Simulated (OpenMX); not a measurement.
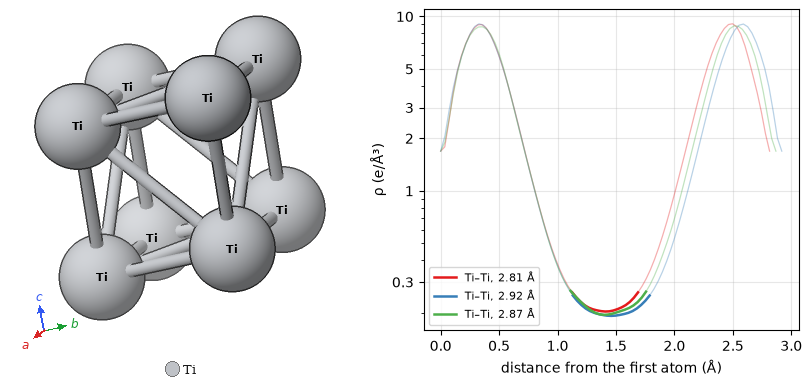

Figure. Ti. Valence pseudo-density along straight lines between neighbouring atoms. Thin, pale parts lie inside the atomic spheres. The structure is drawn too.

Space group P-1; changed on purpose from its base cell (cell strained at random at fixed volume); computed pressure about 4 GPa in this cell.

The calculation used OpenMX, Kohn-Sham DFT of a periodic cell, PBE, OpenMX 2013 PBE set.

The density is the valence pseudo-density of a pseudopotential calculation; it isn't the true density close to the nuclei.

Compare the contacts.

Answer. Ti–Ti (2.81 Å): the density is about 0.2 e/Å³ at the midpoint.
Ti–Ti (2.92 Å): ρ is about 0.19 e/Å³ halfway.
Ti–Ti (2.87 Å): ρ at the midpoint is about 0.2 e/Å³.

The PBE single point behind this took 61 s of wall time on one thread of Arm Neoverse V1. Command: `openmx Ti.dat -nt 1 > Ti.std`. The host was shared with other jobs, which can slow a run.
